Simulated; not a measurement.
# NiP3: one candidate structure

Where does NiP3 go from the start given, structure listed in a database for this formula (Im-3, No. 204)?

Program: an electronic-structure code. Level of theory: DFT r2SCAN, scalar-relativistic, plane waves, PAW. These are calculated values, not measurements.

### 1 The structure to begin with

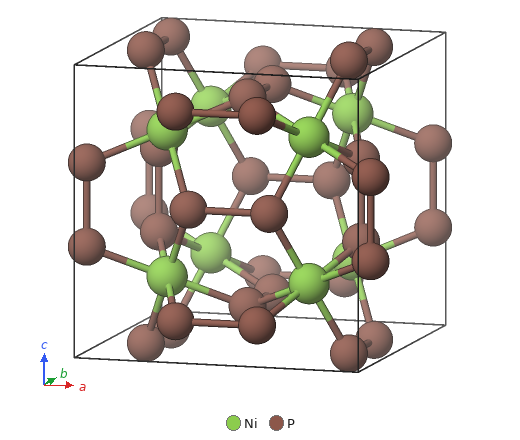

Start, viewed slightly off an axis; nickel green, phosphorus brown. Atoms on the faces are drawn again on the opposite ones. The cell drawn here is the conventional one.

As a file:

```
Ni P
1.0
    -3.89428    3.89428    3.89428
     3.89428   -3.89428    3.89428
     3.89428    3.89428   -3.89428
Ni P
4 12
Direct
  0.50000 0.00000 0.00000
  0.50000 0.50000 0.50000
  0.00000 0.50000 0.00000
  0.00000 0.00000 0.50000
  0.14220 0.78597 0.64377
  0.14220 0.49843 0.35623
  0.85780 0.50157 0.64377
  0.35623 0.14220 0.49843
  0.85780 0.21403 0.35623
  0.64377 0.14220 0.78597
  0.50157 0.64377 0.85780
  0.64377 0.85780 0.50157
  0.49843 0.35623 0.14220
  0.35623 0.85780 0.21403
  0.21403 0.35623 0.85780
  0.78597 0.64377 0.14220
```

### 2 Quick check of gap, pressure and forces

input.yaml

```yaml
crystal:
  lattice:
    - [-3.8942848763, 3.8942848763, 3.8942848763]
    - [3.8942848763, -3.8942848763, 3.8942848763]
    - [3.8942848763, 3.8942848763, -3.8942848763]
  atoms:
    - { symbol: Ni, position: [0.5, 0.0, 0.0], spin: 2.0 }
    - { symbol: Ni, position: [0.5, 0.5, 0.5], spin: 2.0 }
    - { symbol: Ni, position: [0.0, 0.5, 0.0], spin: 2.0 }
    - { symbol: Ni, position: [0.0, 0.0, 0.5], spin: 2.0 }
    - { symbol: P, position: [0.14219963, 0.78597245, 0.64377281] }
    - { symbol: P, position: [0.14219963, 0.49842682, 0.35622719] }
    - { symbol: P, position: [0.85780037, 0.50157318, 0.64377281] }
    - { symbol: P, position: [0.35622719, 0.14219963, 0.49842682] }
    - { symbol: P, position: [0.85780037, 0.21402755, 0.35622719] }
    - { symbol: P, position: [0.64377281, 0.14219963, 0.78597245] }
    - { symbol: P, position: [0.50157318, 0.64377281, 0.85780037] }
    - { symbol: P, position: [0.64377281, 0.85780036, 0.50157318] }
    - { symbol: P, position: [0.49842682, 0.35622719, 0.14219963] }
    - { symbol: P, position: [0.35622719, 0.85780036, 0.21402755] }
    - { symbol: P, position: [0.21402755, 0.35622719, 0.85780037] }
    - { symbol: P, position: [0.78597245, 0.64377281, 0.14219963] }
basis:
  ecutwfc: 500
kpoints:
  mp_grid: { grid: [4, 4, 4] }
hamiltonian:
  xc: r2scan
scf:
  occupations: { method: gaussian, width: 0.1 }
  lower_state_search: "off"
output:
  forces: true
  stress: true
  eigenvalues: true
  populations: true
magnetization:
  spin_polarized: true
```

Run with:

```console
dft run input.yaml --threads 4 --pin off --max-ram 8192MiB --backend cpu --events-out ev --progress --plain --runs-dir out
```

What it wrote (excerpt; [...] marks lines left out):

```text
Warning: RAYON_NUM_THREADS=4 ignored (pool sized by the plan → 4); use --threads N
[...]
Pseudopotentials: kind: paw
Pseudopotential: Ni, paw, valence charge 18, recommended cutoff 500 eV (meta_gga), Ni.paw
Pseudopotential: P, paw, valence charge 5, recommended cutoff 500 eV (meta_gga), P.paw
Functional definition: r2SCAN
[...]
Crystal: 16 atoms, lattice volume = 236.234 Å³
Basis set: ecut = 500 eV, 5979 PW (Γ), exchange–correlation on 200×200×200 points (64 copies of the dense FFT grid, shifted against one another)
Bands: 86, of which v1, the nominal top of the filled ones, is band 66 counted from 1 (65 counted from 0)
Symmetry: 24 space group operations
Space group: Im-3 (ITA 204), of the structure as read, at distance tolerance 6.2e-5 Å
Magnetic group: BNS 204.30 (UNI 1532), of the structure as read, at distance tolerance 6.2e-5 Å
k-points: 8 of 64
[...]
WARN: the starting moments were not kept: the SCF closed with an absolute magnetisation of 1.7e-4 μB, where they sum to 8 μB in size (4 sites). That is at most 0.1 of that sum. Measured as dr2_m measures the in/out step, that magnetisation stands 9.8e-9 eV from none, at or under the [...]
  atom   8  P      0.06767748    -0.07868893     0.00000000
[...]
--- Stress (GPa, compression-positive) ---
        0.403280      -0.000000      -0.000000
       -0.000000       0.403280       0.000000
        0.000000      -0.000000       0.403280
  P = ⅓ Tr σ = 0.4033 GPa (4.033 kbar)
--- Band table (eV; the first three rows and the last of 16) ---
[...]
--- Löwdin populations: 16 sites ---
  site symbol       q [e]    m [muB]
     0     Ni     17.4578     0.0000
     1     Ni     17.4578     0.0000
     2     Ni     17.4578     0.0000
     3     Ni     17.4578     0.0000
     4      P      5.0286     0.0000
     5      P      5.0286     0.0000
     6      P      5.0286     0.0000
     7      P      5.0286     0.0000
     8      P      5.0286     0.0000
     9      P      5.0286     0.0000
    10      P      5.0286     0.0000
    11      P      5.0286     0.0000
    12      P      5.0286     0.0000
    13      P      5.0286     0.0000
    14      P      5.0286     0.0000
    15      P      5.0286     0.0000
  spilling = 0.013834 (of n_electrons = 132.000000)
```

Wall time 46 s (4 threads of Arm Neoverse V1, shared host); peak memory 1.6 GiB.

By site:

```csv
atom,Löwdin electrons
Ni1,17.46
Ni2,17.46
Ni3,17.46
Ni4,17.46
P5,5.03
P6,5.03
P7,5.03
P8,5.03
P9,5.03
P10,5.03
P11,5.03
P12,5.03
P13,5.03
P14,5.03
P15,5.03
P16,5.03
```

The Löwdin counts miss 1.83 of the 132 electrons, which the atomic orbitals do not span, so they are no charges.

Read-out: pressure 0.4 GPa, largest force 0.10 eV/Å, gap on this mesh none (metal). By this gap the next run takes a mesh of 8×8×8.

(Part 1 of 3 ends here.)
